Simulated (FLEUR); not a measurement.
# Does Li2CoCl4 carry moments in FLEUR?

Aim: find out whether Li2CoCl4 carries moments when they start parallel, and what they gain.

Method: PBE with U = 3.5 eV on Co d; all-electron FLAPW, Dirac cores, scalar-relativistic bands, in FLEUR MaX-R8.1.

**1. Starting point**

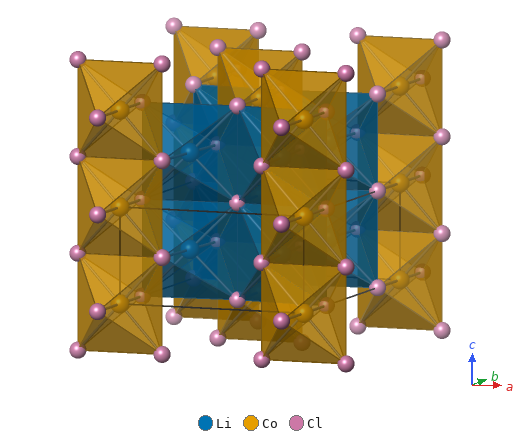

The cell as given, slightly off an axis (lithium blue, cobalt orange, chlorine pink). 1×1×2 cells are drawn. This picture shows the conventional cell, with its axes. Some periodic images of atoms are drawn too.

Structure file:

```xyz
7
Lattice="3.6192 -4.9156 0.0000 3.6192 4.9156 0.0000 0.0000 0.0000 3.5895" Properties=species:S:1:pos:R:3 pbc="T T T"
Li    1.8096   -2.4578    1.7947
Li    1.8096    2.4578    1.7947
Co    0.0000    0.0000    0.0000
Cl    5.5830    0.0000    1.7947
Cl    3.6192   -2.6197    0.0000
Cl    1.6554    0.0000    1.7947
Cl    3.6192    2.6197    0.0000
```

The cell comes from a database of computed structures and need not be the stable phase.

**2. Run 1 (ferro +)**

The parallel start comes first: it shows whether parallel moments hold. The U counters the self-interaction that shrinks the moments of a localised shell.

inpgen writes inp.xml from crystal.txt; cutoffs, mixing, functional, smearing and local orbitals are then set in the file. The k list default-1 (kpts.xml, not shown) is a Γ-centred 6×6×6 mesh; where the ranks do not divide the number of points, some are split in two of half the weight.

The input, inp.xml:

```
<?xml version="1.0" encoding="UTF-8" standalone="no"?>
<fleurInput fleurInputVersion="0.39">
   <comment>
      Li2CoCl4
   </comment>
   <calculationSetup>
      <cutoffs Kmax="4.4" Gmax="13.2" GmaxXC="13.2" numbands="0"/>
      <scfLoop itmax="120" minDistance="0.0001" maxIterBroyd="15" imix="Anderson" alpha="0.05" precondParam="0.0" spinf="2.0" sdNocoIR="T"/>
      <coreElectrons ctail="T" frcor="F" kcrel="0" coretail_lmax="0"/>
      <xcFunctional name="pbe" relativisticCorrections="F"/>
      <magnetism jspins="2"/>
      <soc l_soc="F" theta="0.0" phi="0.0" spav="F"/>
      <expertModes spex="0" secvar="F"/>
      <geometryOptimization l_f="F" forcealpha="1.0" forcemix="BFGS" epsdisp="0.00001" epsforce="0.00001"/>
      <ldaU l_linMix="F" mixParam="0.05" spinf="1.0"/>
   </calculationSetup>
   <cell>
      <bzIntegration valenceElectrons="47.0" mode="hist" fermiSmearingEnergy="0.00183747">
         <kPointListSelection listName="default-1"/>
         <xi:include xmlns:xi="http://www.w3.org/2001/XInclude" href="kpts.xml"> </xi:include>
      </bzIntegration>
      <xi:include xmlns:xi="http://www.w3.org/2001/XInclude" href="sym.xml"> </xi:include>
      <bulkLattice scale="1.0">
         <bravaisMatrix>
            <row-1>    6.8393378727982688    -9.2890770589778988     0.0000000000000000</row-1>
            <row-2>    6.8393378727982688     9.2890770589778988     0.0000000000000000</row-2>
            <row-3>    0.0000000000000000     0.0000000000000000     6.7831342809072979</row-3>
         </bravaisMatrix>
      </bulkLattice>
   </cell>
   <atomSpecies>
      <species name="Lithium (Li)" element="Li" atomicNumber="3">
         <mtSphere radius="2.8" gridPoints="925" logIncrement="0.011"/>
         <atomicCutoffs lmax="10" lnonsphr="8"/>
         <electronConfig flipSpins="F">
            <coreConfig>(1s1/2)</coreConfig>
            <valenceConfig>(2s1/2)</valenceConfig>
            <stateOccupation state="(2s1/2)" spinUp="0.500000" spinDown="0.500000"/>
         </electronConfig>
         <energyParameters s="2" p="2" d="3" f="4"/>
      </species>
      <species name="Cobalt (Co3.001" element="Co" atomicNumber="27">
         <mtSphere radius="2.56" gridPoints="847" logIncrement="0.015"/>
         <atomicCutoffs lmax="10" lnonsphr="8"/>
         <electronConfig flipSpins="F">
            <coreConfig>(1s1/2) (2s1/2) (2p1/2) (2p3/2)</coreConfig>
            <valenceConfig>(3s1/2) (3p1/2) (3p3/2) (4s1/2) (3d3/2) (3d5/2)</valenceConfig>
            <stateOccupation state="(3d3/2)" spinUp="2.0" spinDown="0.8"/>
            <stateOccupation state="(3d5/2)" spinUp="3.0" spinDown="1.2"/>
         </electronConfig>
         <energyParameters s="4" p="4" d="3" f="4"/>
         <ldaU l="2" U="3.5" J="0.0" l_amf="F"/>
         <lo type="SCLO" l="0" n="3" eDeriv="0"/>
         <lo type="SCLO" l="1" n="3" eDeriv="0"/>
      </species>
      <species name="Chlorine (Cl)" element="Cl" atomicNumber="17">
         <mtSphere radius="1.67" gridPoints="553" logIncrement="0.021"/>
         <atomicCutoffs lmax="6" lnonsphr="4"/>
         <electronConfig flipSpins="F">
            <coreConfig>(1s1/2) (2s1/2) (2p1/2) (2p3/2)</coreConfig>
            <valenceConfig>(3s1/2) (3p1/2) (3p3/2)</valenceConfig>
            <stateOccupation state="(3p1/2)" spinUp="0.833333" spinDown="0.833333"/>
            <stateOccupation state="(3p3/2)" spinUp="1.666667" spinDown="1.666667"/>
         </electronConfig>
         <energyParameters s="3" p="3" d="3" f="4"/>
      </species>
   </atomSpecies>
   <atomGroups>
      <atomGroup species="Lithium (Li)">
         <relPos label="                   1">1.000/2.000 .0000000000 1.000/2.000</relPos>
         <relPos label="                   2">.0000000000 1.000/2.000 1.000/2.000</relPos>
         <force calculate="T" relaxXYZ="TTT"/>
      </atomGroup>
      <atomGroup species="Cobalt (Co3.001">
         <relPos label="                   3">.0000000000 .0000000000 .0000000000</relPos>
         <force calculate="T" relaxXYZ="TTT"/>
      </atomGroup>
      <atomGroup species="Chlorine (Cl)">
         <relPos label="                   4">-.2286998300 -.2286998300 1.000/2.000</relPos>
         <relPos label="                   6">.2286998300 .2286998300 1.000/2.000</relPos>
         <force calculate="T" relaxXYZ="TTT"/>
      </atomGroup>
      <atomGroup species="Chlorine (Cl)">
         <relPos label="                   5">-.2335304000 .2335304000 .0000000000</relPos>
         <relPos label="                   7">.2335304000 -.2335304000 .0000000000</relPos>
         <force calculate="T" relaxXYZ="TTT"/>
      </atomGroup>
   </atomGroups>
   <output dos="F" band="F" slice="F">
      <bandDOS minEnergy="-.5*Htr" maxEnergy="0.5*Htr" sigma="0.015" storeEVData="T"/>
      <plotting iplot="0" polar="F">
         <plot TwoD="T" vec1="  1.0  0.0  0.0" vec2="  0.0  1.0  0.0" vec3="  0.0  0.0  1.0" zero="  0.0  0.0  0.0" file="plot"/>
      </plotting>
      <moessbauerParams electricFieldGradient="F" isomerShift="F" coreHyperfine="F" valenceHyperfine="F"/>
   </output>
</fleurInput>
```

The input, crystal.txt:

```
Li2CoCl4
&input film=F cartesian=F /
3.61922174000  -4.91556789000  0.00000000000
3.61922174000  4.91556789000  0.00000000000
0.00000000000  0.00000000000  3.58948008000
1.8897261246
1.0 1.0 1.0

7
3 0.50000000000  0.00000000000  0.50000000000
3 0.00000000000  0.50000000000  0.50000000000
27 0.00000000000  0.00000000000  0.00000000000 : 3.001
17 0.77130017000  0.77130017000  0.50000000000
17 0.76646960000  0.23353040000  0.00000000000
17 0.22869983000  0.22869983000  0.50000000000
17 0.23353040000  0.76646960000  0.00000000000

&kpt div1=6 div2=6 div3=6 gamma=T /
```

Launch:

```console
> OMP_NUM_THREADS=1 inpgen -f crystal.txt > inpgen.log  # inp.xml is then edited as shown
> OMP_NUM_THREADS=1 mpirun -n 8 fleur_MPI > fleur.log
```

The program printed:

```text
Welcome to FLEUR        (www.flapw.de)
      MaX-Release 8.1          (www.max-centre.eu)

 ========== k-point set info ==========
 Selected k-point list: default-1
 k-point list type: mesh
 0 x 0 x 0
 Number of k points: 56

 ------------Calculation Setup---------------------------
 Number of MPI-tasks      :            8
 Number of PE/node        :            8
 Number of OMP-threads    :            1
 k-points in parallel     :            8
 pe's per k-point         :            1
 No of k-point loops      :            7
 Eigenvalue solver        :       lapack
 Number of basis functions:         1309
 Approximate size of matrices (H+S) per k-point:         0.026 GB
 --------------------------------------------------------
 no density matrix found ... skipping LDA+U
Nuclear radius smaller than smallest radial mesh point for atom type 1 -- skipping its core isomer shift
 Reset of history
 Iteration:     1   Distance:       9.39000452 me/bohr^3
Nuclear radius smaller than smallest radial mesh point for atom type 1 -- skipping its core isomer shift
 Iteration:     2   Distance:      12.75093287 me/bohr^3
Nuclear radius smaller than smallest radial mesh point for atom type 1 -- skipping its core isomer shift
 Iteration:     3   Distance:      12.35421661 me/bohr^3
Nuclear radius smaller than smallest radial mesh point for atom type 1 -- skipping its core isomer shift
 Iteration:     4   Distance:      12.93089418 me/bohr^3
Nuclear radius smaller than smallest radial mesh point for atom type 1 -- skipping its core isomer shift
 Iteration:     5   Distance:       5.57221772 me/bohr^3
Nuclear radius smaller than smallest radial mesh point for atom type 1 -- skipping its core isomer shift
 Iteration:     6   Distance:       5.38641849 me/bohr^3
Nuclear radius smaller than smallest radial mesh point for atom type 1 -- skipping its core isomer shift
 Iteration:     7   Distance:       3.27433964 me/bohr^3
Nuclear radius smaller than smallest radial mesh point for atom type 1 -- skipping its core isomer shift
 Iteration:     8   Distance:       2.41408919 me/bohr^3
Nuclear radius smaller than smallest radial mesh point for atom type 1 -- skipping its core isomer shift
 Iteration:     9   Distance:       2.00506300 me/bohr^3
Nuclear radius smaller than smallest radial mesh point for atom type 1 -- skipping its core isomer shift
 Iteration:    10   Distance:       1.49818908 me/bohr^3
Nuclear radius smaller than smallest radial mesh point for atom type 1 -- skipping its core isomer shift
[... 21 iterations left out ...]
 Iteration:    32   Distance:       0.01745745 me/bohr^3
Nuclear radius smaller than smallest radial mesh point for atom type 1 -- skipping its core isomer shift
 Iteration:    33   Distance:       0.01811095 me/bohr^3
Nuclear radius smaller than smallest radial mesh point for atom type 1 -- skipping its core isomer shift
 Iteration:    34   Distance:       0.06960715 me/bohr^3
Nuclear radius smaller than smallest radial mesh point for atom type 1 -- skipping its core isomer shift
 Iteration:    35   Distance:       0.05208916 me/bohr^3
Nuclear radius smaller than smallest radial mesh point for atom type 1 -- skipping its core isomer shift
 Iteration:    36   Distance:       0.00580231 me/bohr^3
Nuclear radius smaller than smallest radial mesh point for atom type 1 -- skipping its core isomer shift
 Iteration:    37   Distance:       0.00774481 me/bohr^3
Nuclear radius smaller than smallest radial mesh point for atom type 1 -- skipping its core isomer shift
 Iteration:    38   Distance:       0.00145671 me/bohr^3
Nuclear radius smaller than smallest radial mesh point for atom type 1 -- skipping its core isomer shift
 Iteration:    39   Distance:       0.00103790 me/bohr^3
Nuclear radius smaller than smallest radial mesh point for atom type 1 -- skipping its core isomer shift
 Iteration:    40   Distance:       0.00163313 me/bohr^3
Nuclear radius smaller than smallest radial mesh point for atom type 1 -- skipping its core isomer shift
 Iteration:    41   Distance:       0.00008881 me/bohr^3

 ********************************************************************
 Run finished successfully
 Stop message:
   all done
 ********************************************************************

--- out.xml (last complete iteration) ---
<iteration numberForCurrentRun="   41" overallNumber="   41">
         [... left out ...]
         <bandgap value="0.0031489018" units="eV"/>
         <sumValenceSingleParticleEnergies value="-20.9033281356" units="Htr"/>
         <FermiEnergy value="0.1502987111" units="Htr"/>
         <valenceDensity>
            <mtCharges spin="1">
               <mtCharge atomType="1" total="0.5300709" s="0.1205812" p="0.2358852" d="0.1108286" f="0.0419442"/>
               <mtCharge atomType="2" total="9.4857242" s="1.2118151" p="3.2628479" d="4.9542684" f="0.0416370"/>
               <mtCharge atomType="3" total="1.9502708" s="0.6281116" p="1.3169885" d="0.0048461" f="0.0002817"/>
               <mtCharge atomType="4" total="1.9361367" s="0.6248032" p="1.3066449" d="0.0043571" f="0.0002824"/>
            </mtCharges>
            <mtCharges spin="2">
               <mtCharge atomType="1" total="0.5272103" s="0.1202345" p="0.2349316" d="0.1110284" f="0.0409067"/>
               <mtCharge atomType="2" total="6.8613007" s="1.1979258" p="3.2527446" d="2.3549794" f="0.0411205"/>
               <mtCharge atomType="3" total="1.8740464" s="0.6232601" p="1.2459668" d="0.0045947" f="0.0001972"/>
               <mtCharge atomType="4" total="1.8982343" s="0.6220900" p="1.2717791" d="0.0041090" f="0.0002207"/>
            </mtCharges>
            <spinDependentCharge spin="1" total="25.0000000" interstitial="6.6813190" mtSpheres="18.3186810"/>
            <spinDependentCharge spin="2" total="22.0000000" interstitial="6.5397170" mtSpheres="15.4602830"/>
            <totalCharge value="47.0000000000"/>
         </valenceDensity>
         [... left out ...]
         <allElectronCharges>
            <spinDependentCharge spin="1" total="52.0000000" interstitial="6.6833506" mtSpheres="45.3166493"/>
            <spinDependentCharge spin="2" total="49.0000000" interstitial="6.5417453" mtSpheres="42.4582546"/>
            <totalCharge value="100.9999999306"/>
         </allElectronCharges>
         <magneticMomentsInMTSpheres units="muBohr">
            <globalMagMoment atomType="1" vec="0.00000   0.00000   0.00286"/>
            <localMagMoment atomType="1" vec="0.00000   0.00000   0.00286"/>
            <globalMagMoment atomType="2" vec="0.00000   0.00000   2.62442"/>
            <localMagMoment atomType="2" vec="0.00000   0.00000   2.62442"/>
            <globalMagMoment atomType="3" vec="0.00000   0.00000   0.07622"/>
            <localMagMoment atomType="3" vec="0.00000   0.00000   0.07622"/>
            <globalMagMoment atomType="4" vec="0.00000   0.00000   0.03790"/>
            <localMagMoment atomType="4" vec="0.00000   0.00000   0.03790"/>
         </magneticMomentsInMTSpheres>
         <moessbauerParams unitsHFF="kG" unitsIS="e/bohr^3" unitsEFG="Htr/bohr^2">
         </moessbauerParams>
         <totalEnergy value="    -3254.7821642794" units="Htr">
            <sumOfEigenvalues value="    -1852.3305774348">
               <coreElectrons value="-1831.4272492992"/>
               <valenceElectrons value="-20.9033281356"/>
            </sumOfEigenvalues>
            <densityCoulombPotentialIntegral value="-4908.5796114606"/>
            <densityEffectivePotentialIntegral value="-5136.9445389377"/>
            <chargeDenXCDenIntegral value="-176.3968645875"/>
            <FockExchangeEnergyValence value="0.0000000000"/>
            <FockExchangeEnergyCore value="0.0000000000"/>
            <atomTypeDependentContributions atomType="1">
               <electronNucleiInteractionDifferentMTs value="17.5498539025"/>
               <MadelungTerm value="-0.7101672481"/>
            </atomTypeDependentContributions>
            <atomTypeDependentContributions atomType="2">
               <electronNucleiInteractionDifferentMTs value="1669.7642241445"/>
               <MadelungTerm value="-5.9420250917"/>
            </atomTypeDependentContributions>
            <atomTypeDependentContributions atomType="3">
               <electronNucleiInteractionDifferentMTs value="1077.3187764274"/>
               <MadelungTerm value="-30.2325942662"/>
            </atomTypeDependentContributions>
            <atomTypeDependentContributions atomType="4">
               <electronNucleiInteractionDifferentMTs value="1077.4608664527"/>
               <MadelungTerm value="-30.1449224999"/>
            </atomTypeDependentContributions>
            <dftUCorrection value="-0.4139745686"/>
            <tkbTimesEntropy value="0.0012774182"/>
            <freeEnergy value="-3254.7834416977"/>
            <extrapolationTo0K value="-3254.7828029886"/>
         </totalEnergy>
         <ldaUDensityMatrix>
            <densityMatrixFor spin="1" atomType="2" uIndex="1" l="2" U="3.50000000" J="0.00000000">
               (+0.99148,+0.00000) (+0.00000,+0.00000) (+0.01640,+0.00000) (+0.00000,+0.00000) (+0.01771,+0.00000)
               (+0.00000,+0.00000) (+0.99153,+0.00000) (+0.00000,+0.00000) (-0.02119,+0.00000) (+0.00000,+0.00000)
               (+0.01640,+0.00000) (+0.00000,+0.00000) (+0.98825,+0.00000) (+0.00000,+0.00000) (+0.01640,+0.00000)
               (+0.00000,+0.00000) (-0.02119,+0.00000) (+0.00000,+0.00000) (+0.99153,+0.00000) (+0.00000,+0.00000)
               (+0.01771,+0.00000) (+0.00000,+0.00000) (+0.01640,+0.00000) (+0.00000,+0.00000) (+0.99148,+0.00000)
            </densityMatrixFor>
            <densityMatrixFor spin="2" atomType="2" uIndex="1" l="2" U="3.50000000" J="0.00000000">
               (+0.47383,+0.00000) (+0.00000,+0.00000) (-0.10249,+0.00000) (+0.00000,+0.00000) (-0.07116,+0.00000)
               (+0.00000,+0.00000) (+0.56737,+0.00000) (+0.00000,+0.00000) (+0.39127,+0.00000) (+0.00000,+0.00000)
               (-0.10249,+0.00000) (+0.00000,+0.00000) (+0.27257,+0.00000) (+0.00000,+0.00000) (-0.10249,+0.00000)
               (+0.00000,+0.00000) (+0.39127,+0.00000) (+0.00000,+0.00000) (+0.56737,+0.00000) (+0.00000,+0.00000)
               (-0.07116,+0.00000) (+0.00000,+0.00000) (-0.10249,+0.00000) (+0.00000,+0.00000) (+0.47383,+0.00000)
            </densityMatrixFor>
         </ldaUDensityMatrix>
         <ldaUDensityMatrixConvergence>
            <distance spin="1" distance="0.000000"/>
            <distance spin="2" distance="0.000012"/>
         </ldaUDensityMatrixConvergence>
         <densityConvergence units="me/bohr^3">
            <chargeDensity spin="1" distance="0.0000170059"/>
            <chargeDensity spin="2" distance="0.0000842465"/>
            <overallChargeDensity distance="0.0000829838"/>
            <spinDensity distance="0.0000888090"/>
         </densityConvergence>
      </iteration>
```

Run time: 6.5 min. Hardware: 8 MPI ranks of Intel Xeon Platinum 8488C (Sapphire Rapids), shared host; peak memory 1.3 GiB.

Spin moment in the muffin-tin sphere by atom:

```csv
atom,spin moment in the muffin-tin sphere (μB)
Li1,0.00
Li2,0.00
Co3,2.62
Cl4,0.08
Cl5,0.04
Cl6,0.08
Cl7,0.04
```

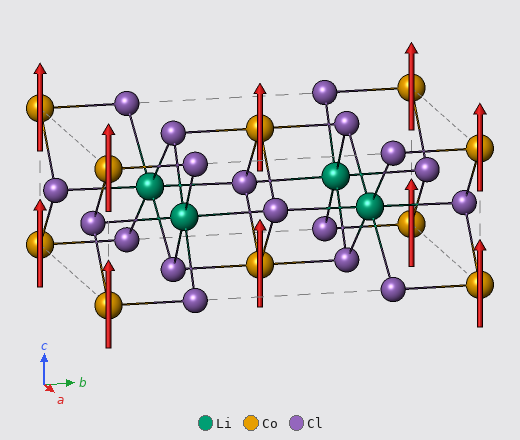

Spin moment in the muffin-tin sphere as arrows, the longest 2.62 μB. Up and down stand for the sign. Arrows give size and sign along the axis of quantisation, drawn up and down the page. Some periodic images of atoms are drawn too.

Numbers from this step:

- free energy: -88567.1694 eV
- program's band gap on this mesh (in a metal only a level spacing): 0.003149 eV
- magnetization: 3 μB
- final state: ferromagnetic

After 41 cycles the largest moment stands at 2.62 μB.

(Continued in part 2 of 2.)

[Logs and program files are shortened in this print: banners, set-up blocks, solver, clock and traceback lines can be left out without a mark of their own.]

[Logs are printed without paths, hosts, clocks, repeated set-up lines and the standing remarks that a program may print on its own settings, such as how far it seeks lower states.]

[Hosts, paths, dates, database ids (printed as entryN), source tags and the programs' standing remarks are cut or masked in the printed files.]

[Where a cell is said to come from a database of computed structures, the database is the Materials Project.]
